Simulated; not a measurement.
Run report: W$_{4}$N, geometry relaxation (part 1 of 2)

W$_{4}$N (slab, 5 atoms in the cell), computed with DFT PBE, scalar-relativistic, plane waves, PAW, PAW set soft_1, no spin polarisation.

The structure derives from an entry of the Crystallography Open Database. The input holds or restrains some coordinates. Forces given for the steps count only the free coordinates. Figures and captions count atoms from 1; the log counts them from 0 in places.

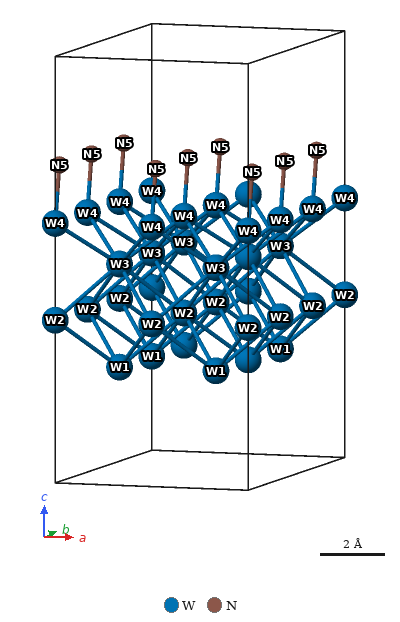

Fig. 1: The starting structure (ball-and-stick view of the 2 × 3 repeat of the cell, with the vacuum cut short, seen slightly off an axis; atoms are numbered from 1 in the order of the input). An atom can appear more than once, as a periodic image.

The input:
```yaml
crystal:
  lattice:
    - [3.1836991688, 0.0, 0.0]
    - [0.0, 3.1836991688, 0.0]
    - [0.0, 0.0, 20.1425775749]
  atoms:
    - { symbol: W, position: [0.5, 0.5, 0.1985843165] }
    - { symbol: W, position: [0.0, 0.0, 0.2776134069] }
    - { symbol: W, position: [0.5, 0.5, 0.35994518] }
    - { symbol: W, position: [0.0, 0.0, 0.4290700901] }
    - { symbol: "N", position: [0.0, 0.125, 0.5184330325] }
basis:
  ecutwfc: 420
kpoints:
  mp_grid: { grid: [8, 8, 1] }
hamiltonian:
  xc: pbe
  pseudopotentials: { kind: paw, paw: { folder: soft_1 } }
scf:
  occupations: { method: gaussian, width: 0.1 }
output:
  forces: true
  eigenvalues: true
relax:
  adjacent_minimum: "off"
  f_tol: 0.025
  max_steps: 16
  constraints: [{ sites: [0, 1, 2, 3] }, { sites: [4], fix: xy }]
efield:
  axis: 3
  dipole_correction: true
  ramp_width: 0.04
```

Hardware: 1 thread of Arm Neoverse V2, 24 GiB of memory available, shared host.

Command:
```bash
dft run input.yaml --threads 1 --pin off --max-ram 3072MiB --backend cpu --events-out ev --progress --plain --runs-dir out
```

The program's output:
```
Engine: dft, aarch64-unknown-linux-gnu
Pseudopotentials: kind: paw
Pseudopotential: W, paw, valence charge 14, recommended cutoff 420 eV (normal), [file]
Pseudopotential: N, paw, valence charge 5, recommended cutoff 420 eV (normal), [file]
Functional definition: PBE
  parameter kappa = 0.804
  parameter beta = 0.06672455060314922
  exchange = pbe_x(kappa = kappa, mu = beta*pi^2/3)
  correlation = pbe_c(beta = beta)
Crystal: 5 atoms, lattice volume = 204.164 Å³
Basis set: ecut = 420 eV, 4027 PW (Γ), exchange–correlation on 48×48×270 points (8 copies of the dense FFT grid, shifted against one another)
Bands: 37, of which v1, the nominal top of the filled ones, is band 31 counted from 1 (30 counted from 0)
Symmetry: 2 space group operations
Space group: Pm (ITA 6), of the structure as read, at distance tolerance 5.9e-5 Å
k-points: 25 of 64 (time reversal used)
Non-local potential: W, projectors of the file, l = 0: 3, l = 1: 2, l = 2: 2, l = 3: 1
Non-local potential: N, projectors of the file, l = 0: 2, l = 1: 2, l = 2: 1
PAW form: soft (Blöchl's): semilocal exchange-correlation on the pseudo side does not see the compensation charge
PAW one-centre angular grid: W, 590 points (default); XC on 64 Gauss nodes
PAW one-centre angular grid: N, 110 points (default); XC on 64 Gauss nodes
Initial density: superposition of atomic densities (neutral atoms: chi_scale 0, normalization atom)
Initial wavefunctions: pseudopotential atomic-orbital guess
Functional: x = pbe(κ = 0.804, μ = 0.2195149727645171), c = pbe(β = 0.06672455060314922)
SCF iter   1: F=—  HF=-41925.514521 eV  |F-HF|=—  |Δ(HF+E_count)|=         —  Δρ=7.49e-2  dr2=7.79e1  ethr=3.10e-3  p=-0.000 e·Å  D=-2.86e-7 V/Å  ΔV_dip=0.00 eV  dr2_dipole=4.09e1  V_vac-E_F(+/−)=7.29/7.29 eV  ⟨swp⟩=8.3  Hψ=4430  notcnv=0
efield: sawtooth ramp at fractional position 0.8385 (placed from the atoms, in the widest stretch of the axis that holds none; the zero of the levels goes with the place), width 0.0400; the density the first Hamiltonian is built on has a dipole p = -0.000 e·Å; the dipole correction subtracts the counter field D = -2.86e-7 V/Å, which shifts the + side's vacuum level by +0.00 eV against the − side's; the planar-averaged density in the ramp window peaks in size at 6.2e-7 e/Å³
preconditioner: auto → LDOS  [metal: Δε(μ)=0.033 eV  Ē_g=5.599 eV  σ=0.100 eV  W_gap=0.19  n_scr=42 (ndim 8)  ℏωp=14.0 eV  f_vac=0.528  D(μ)=5.91/eV (n_scr^D=42)  β→1.0]
SCF iter   2: F=—  HF=-41922.679998 eV  |F-HF|=—  |Δ(HF+E_count)|=    2.83e0  Δρ=6.70e-2  dr2=3.94e1  ethr=3.10e-3  p=-0.339 e·Å  D=-3.00e-1 V/Å  ΔV_dip=6.05 eV  dr2_dipole=2.19e1  V_vac-E_F(+/−)=8.89/2.85 eV  ⟨swp⟩=4.0  Hψ=2426  notcnv=0  defer=34
SCF iter   3: F=—  HF=-41921.519835 eV  |F-HF|=—  |Δ(HF+E_count)|=    1.16e0  Δρ=1.61e-2  dr2=4.05e0  ethr=3.10e-3  p=-0.167 e·Å  D=-1.48e-1 V/Å  ΔV_dip=2.98 eV  dr2_dipole=2.51e0  V_vac-E_F(+/−)=8.05/5.07 eV  ⟨swp⟩=3.9  Hψ=2184  notcnv=0  defer=34
SCF iter   4: F=—  HF=-41921.324341 eV  |F-HF|=—  |Δ(HF+E_count)|=   1.95e-1  Δρ=8.76e-3  dr2=9.14e-1  ethr=3.10e-3  p=-0.203 e·Å  D=-1.80e-1 V/Å  ΔV_dip=3.62 eV  dr2_dipole=5.72e-1  V_vac-E_F(+/−)=8.14/4.53 eV  ⟨swp⟩=2.2  Hψ=1195  notcnv=0  defer=33
SCF iter   5: F=—  HF=-41921.294955 eV  |F-HF|=—  |Δ(HF+E_count)|=   2.94e-2  Δρ=1.74e-3  dr2=2.65e-2  ethr=1.50e-3  p=-0.228 e·Å  D=-2.02e-1 V/Å  ΔV_dip=4.06 eV  dr2_dipole=1.89e-2  V_vac-E_F(+/−)=8.30/4.24 eV  ⟨swp⟩=1.8  Hψ=1053  notcnv=0  defer=35
SCF iter   6: F=—  HF=-41921.292911 eV  |F-HF|=—  |Δ(HF+E_count)|=   2.04e-3  Δρ=4.35e-4  dr2=7.37e-4  ethr=4.34e-5  p=-0.238 e·Å  D=-2.11e-1 V/Å  ΔV_dip=4.24 eV  dr2_dipole=3.01e-4  V_vac-E_F(+/−)=8.37/4.13 eV  ⟨swp⟩=2.1  Hψ=1340  notcnv=0  defer=36
SCF iter   7: F=—  HF=-41921.293155 eV  |F-HF|=—  |Δ(HF+E_count)|=   2.44e-4  Δρ=1.70e-4  dr2=1.75e-4  ethr=1.21e-6  p=-0.239 e·Å  D=-2.12e-1 V/Å  ΔV_dip=4.27 eV  dr2_dipole=7.67e-6  V_vac-E_F(+/−)=8.38/4.11 eV  ⟨swp⟩=3.0  Hψ=1767  notcnv=0  defer=36
SCF iter   8: F=—  HF=-41921.293165 eV  |F-HF|=—  |Δ(HF+E_count)|=   9.57e-6  Δρ=6.19e-5  dr2=2.47e-5  ethr=2.88e-7  p=-0.241 e·Å  D=-2.13e-1 V/Å  ΔV_dip=4.30 eV  dr2_dipole=8.34e-7  V_vac-E_F(+/−)=8.39/4.09 eV  ⟨swp⟩=2.1  Hψ=1222  notcnv=0  defer=36
SCF iter   9: F=-41921.293167 eV  HF=-41921.293170 eV  |F-HF|=2.34e-6  |Δ(HF+E_count)|=   4.85e-6  Δρ=2.47e-5  dr2=3.58e-6  ethr=2.56e-8  p=-0.241 e·Å  D=-2.14e-1 V/Å  ΔV_dip=4.31 eV  dr2_dipole=1.35e-6  V_vac-E_F(+/−)=8.39/4.08 eV  ⟨swp⟩=14.4  Hψ=4824  notcnv=0
SCF 1 converged in 9 iterations: F = -41921.293167 eV  dr2 = 3.58e-6
  greatest PAW one-centre occupation: 0.999 electrons in one spin orbital (limit 2), on the W atom at site 2 (counted from 0), in its partial waves of l = 0
relax step   1: F+E_penalty+E_count = -41921.29316729 eV  Δ(F+E_penalty+E_count) = +0.000e0 eV  max|allowed force component| = 2.694e0 eV/Å  Δτ_max = 0.0000 Å  (9 SCF iters, dr2 threshold 1.56e-5 eV, accepted)
Initial density: handed on by an earlier stage of this run
Initial wavefunctions: those handed on with the density
iter 1 solved again at ethr=1.67e-3 eV; its pass at ethr=3.10e-3 eV (dr2=1.02e0 eV) is discarded
SCF iter   1: F=—  HF=-41921.465727 eV  |F-HF|=—  |Δ(HF+E_count)|=         —  Δρ=1.06e-2  dr2=1.02e0  ethr=1.67e-3  p=-0.241 e·Å  D=-2.14e-1 V/Å  ΔV_dip=4.31 eV  dr2_dipole=4.15e-1  V_vac-E_F(+/−)=8.43/4.12 eV  ⟨swp⟩=1.1  Hψ=2900  notcnv=0  defer=27
efield: sawtooth ramp at fractional position 0.8385 (handed on by an earlier solve), width 0.0400; the density the first Hamiltonian is built on has a dipole p = -0.241 e·Å; the dipole correction subtracts the counter field D = -2.14e-1 V/Å, which shifts the + side's vacuum level by +4.31 eV against the − side's; the planar-averaged density in the ramp window peaks in size at 8.0e-6 e/Å³
preconditioner: auto → LDOS  [metal: Δε(μ)=0.038 eV  Ē_g=4.895 eV  σ=0.100 eV  W_gap=0.21  n_scr=42 (ndim 8)  ℏωp=14.0 eV  f_vac=0.538  D(μ)=6.68/eV (n_scr^D=50)  β→1.0]
SCF iter   2: F=—  HF=-41921.434479 eV  |F-HF|=—  |Δ(HF+E_count)|=   3.12e-2  Δρ=2.99e-3  dr2=2.58e-2  ethr=1.67e-3  p=-0.237 e·Å  D=-2.10e-1 V/Å  ΔV_dip=4.22 eV  dr2_dipole=4.51e-3  V_vac-E_F(+/−)=8.35/4.12 eV  ⟨swp⟩=2.0  Hψ=1020  notcnv=0  defer=27
SCF iter   3: F=—  HF=-41921.434376 eV  |F-HF|=—  |Δ(HF+E_count)|=   1.03e-4  Δρ=2.46e-3  dr2=3.71e-2  ethr=4.23e-5  p=-0.240 e·Å  D=-2.12e-1 V/Å  ΔV_dip=4.28 eV  dr2_dipole=7.09e-3  V_vac-E_F(+/−)=8.38/4.10 eV  ⟨swp⟩=3.0  Hψ=1862  notcnv=0  defer=28
SCF iter   4: F=—  HF=-41921.431135 eV  |F-HF|=—  |Δ(HF+E_count)|=   3.24e-3  Δρ=3.13e-4  dr2=4.28e-4  ethr=4.23e-5  p=-0.238 e·Å  D=-2.11e-1 V/Å  ΔV_dip=4.26 eV  dr2_dipole=5.34e-5  V_vac-E_F(+/−)=8.36/4.11 eV  ⟨swp⟩=2.0  Hψ=1230  notcnv=0  defer=28
SCF iter   5: F=—  HF=-41921.431208 eV  |F-HF|=—  |Δ(HF+E_count)|=   7.28e-5  Δρ=1.22e-4  dr2=3.52e-5  ethr=1.64e-7  p=-0.238 e·Å  D=-2.11e-1 V/Å  ΔV_dip=4.24 eV  dr2_dipole=1.67e-6  V_vac-E_F(+/−)=8.35/4.11 eV  ⟨swp⟩=11.2  Hψ=5349  notcnv=0
SCF iter   6: F=-41921.431206 eV  HF=-41921.431209 eV  |F-HF|=2.96e-6  |Δ(HF+E_count)|=   7.68e-7  Δρ=4.48e-5  dr2=7.12e-6  ethr=5.78e-8  p=-0.237 e·Å  D=-2.10e-1 V/Å  ΔV_dip=4.24 eV  dr2_dipole=1.54e-8  V_vac-E_F(+/−)=8.35/4.11 eV  ⟨swp⟩=7.0  Hψ=3794  notcnv=0
SCF 2 converged in 6 iterations: F = -41921.431206 eV  dr2 = 7.12e-6
relax step   2: F+E_penalty+E_count = -41921.43120577 eV  Δ(F+E_penalty+E_count) = -1.380e-1 eV  max|allowed force component| = 8.231e-1 eV/Å  Δτ_max = 0.0757 Å  (6 SCF iters, dr2 threshold 1.00e-4 eV, accepted)
SCF iter   1: F=—  HF=-41921.446223 eV  |F-HF|=—  |Δ(HF+E_count)|=         —  Δρ=4.11e-3  dr2=1.44e-1  ethr=2.52e-3  p=-0.237 e·Å  D=-2.10e-1 V/Å  ΔV_dip=4.24 eV  dr2_dipole=5.57e-2  V_vac-E_F(+/−)=8.36/4.13 eV  ⟨swp⟩=1.5  Hψ=1347  notcnv=0  defer=13
efield: sawtooth ramp at fractional position 0.8385 (handed on by an earlier solve), width 0.0400; the density the first Hamiltonian is built on has a dipole p = -0.237 e·Å; the dipole correction subtracts the counter field D = -2.10e-1 V/Å, which shifts the + side's vacuum level by +4.24 eV against the − side's; the planar-averaged density in the ramp window peaks in size at 7.8e-6 e/Å³
preconditioner: auto → LDOS  [metal: Δε(μ)=0.033 eV  Ē_g=4.898 eV  σ=0.100 eV  W_gap=0.18  n_scr=42 (ndim 8)  ℏωp=14.0 eV  f_vac=0.539  D(μ)=6.45/eV (n_scr^D=50)  β→1.0]
SCF iter   2: F=—  HF=-41921.441576 eV  |F-HF|=—  |Δ(HF+E_count)|=   4.65e-3  Δρ=1.25e-3  dr2=5.05e-3  ethr=2.36e-4  p=-0.234 e·Å  D=-2.07e-1 V/Å  ΔV_dip=4.18 eV  dr2_dipole=1.71e-3  V_vac-E_F(+/−)=8.30/4.13 eV  ⟨swp⟩=1.8  Hψ=1165  notcnv=0  defer=24
SCF iter   3: F=—  HF=-41921.441924 eV  |F-HF|=—  |Δ(HF+E_count)|=   3.47e-4  Δρ=9.57e-4  dr2=5.48e-3  ethr=8.27e-6  p=-0.236 e·Å  D=-2.09e-1 V/Å  ΔV_dip=4.21 eV  dr2_dipole=1.11e-3  V_vac-E_F(+/−)=8.33/4.12 eV  ⟨swp⟩=3.0  Hψ=1656  notcnv=0  defer=24
SCF iter   4: F=—  HF=-41921.441429 eV  |F-HF|=—  |Δ(HF+E_count)|=   4.95e-4  Δρ=1.86e-4  dr2=1.01e-4  ethr=8.27e-6  p=-0.235 e·Å  D=-2.09e-1 V/Å  ΔV_dip=4.20 eV  dr2_dipole=1.36e-5  V_vac-E_F(+/−)=8.32/4.12 eV  ⟨swp⟩=2.1  Hψ=1193  notcnv=0  defer=24
SCF iter   5: F=-41921.441472 eV  HF=-41921.441473 eV  |F-HF|=1.49e-6  |Δ(HF+E_count)|=   4.48e-5  Δρ=7.02e-5  dr2=1.18e-5  ethr=6.94e-8  p=-0.235 e·Å  D=-2.08e-1 V/Å  ΔV_dip=4.19 eV  dr2_dipole=1.36e-7  V_vac-E_F(+/−)=8.32/4.12 eV  ⟨swp⟩=10.7  Hψ=4775  notcnv=0
SCF 3 converged in 5 iterations: F = -41921.441472 eV  dr2 = 1.18e-5
relax step   3: F+E_penalty+E_count = -41921.44147197 eV  Δ(F+E_penalty+E_count) = -1.027e-2 eV  max|allowed force component| = 1.422e-1 eV/Å  Δτ_max = 0.0294 Å  (5 SCF iters, dr2 threshold 4.23e-5 eV, accepted)
SCF iter   1: F=—  HF=-41921.441723 eV  |F-HF|=—  |Δ(HF+E_count)|=         —  Δρ=5.65e-4  dr2=2.72e-3  ethr=4.66e-5  p=-0.235 e·Å  D=-2.08e-1 V/Å  ΔV_dip=4.19 eV  dr2_dipole=1.10e-3  V_vac-E_F(+/−)=8.31/4.12 eV  ⟨swp⟩=1.0  Hψ=1325  notcnv=0
efield: sawtooth ramp at fractional position 0.8385 (handed on by an earlier solve), width 0.0400; the density the first Hamiltonian is built on has a dipole p = -0.235 e·Å; the dipole correction subtracts the counter field D = -2.08e-1 V/Å, which shifts the + side's vacuum level by +4.19 eV against the − side's; the planar-averaged density in the ramp window peaks in size at 7.4e-6 e/Å³
preconditioner: auto → LDOS  [metal: Δε(μ)=0.049 eV  Ē_g=4.877 eV  σ=0.100 eV  W_gap=0.27  n_scr=42 (ndim 8)  ℏωp=14.0 eV  f_vac=0.539  D(μ)=6.27/eV (n_scr^D=50)  β→1.0]
SCF iter   2: F=—  HF=-41921.441638 eV  |F-HF|=—  |Δ(HF+E_count)|=   8.50e-5  Δρ=1.91e-4  dr2=9.50e-5  ethr=4.46e-6  p=-0.235 e·Å  D=-2.08e-1 V/Å  ΔV_dip=4.20 eV  dr2_dipole=1.67e-5  V_vac-E_F(+/−)=8.32/4.12 eV  ⟨swp⟩=1.8  Hψ=1160  notcnv=0
SCF iter   3: F=—  HF=-41921.441788 eV  |F-HF|=—  |Δ(HF+E_count)|=   1.50e-4  Δρ=1.40e-4  dr2=1.12e-4  ethr=1.56e-7  p=-0.235 e·Å  D=-2.08e-1 V/Å  ΔV_dip=4.19 eV  dr2_dipole=2.11e-5  V_vac-E_F(+/−)=8.31/4.12 eV  ⟨swp⟩=3.0  Hψ=1750  notcnv=0
SCF iter   4: F=—  HF=-41921.441779 eV  |F-HF|=—  |Δ(HF+E_count)|=   9.57e-6  Δρ=2.34e-5  dr2=2.64e-6  ethr=1.56e-7  p=-0.235 e·Å  D=-2.08e-1 V/Å  ΔV_dip=4.19 eV  dr2_dipole=4.59e-7  V_vac-E_F(+/−)=8.32/4.12 eV  ⟨swp⟩=2.0  Hψ=1196  notcnv=0
SCF iter   5: F=-41921.441780 eV  HF=-41921.441780 eV  |F-HF|=1.58e-8  |Δ(HF+E_count)|=   8.50e-7  Δρ=1.08e-5  dr2=3.39e-7  ethr=2.07e-9  p=-0.235 e·Å  D=-2.08e-1 V/Å  ΔV_dip=4.20 eV  dr2_dipole=2.71e-8  V_vac-E_F(+/−)=8.32/4.12 eV  ⟨swp⟩=9.6  Hψ=4008  notcnv=0
SCF 4 converged in 5 iterations: F = -41921.441780 eV  dr2 = 3.39e-7
relax step   4: F+E_penalty+E_count = -41921.44177976 eV  Δ(F+E_penalty+E_count) = -3.078e-4 eV  max|allowed force component| = 1.017e-3 eV/Å  Δτ_max = 0.0041 Å  (5 SCF iters, dr2 threshold 1.26e-6 eV, accepted)
iter 1 solved again at ethr=5.67e-10 eV; its pass at ethr=3.10e-3 eV (dr2=3.46e-7 eV) is discarded
```
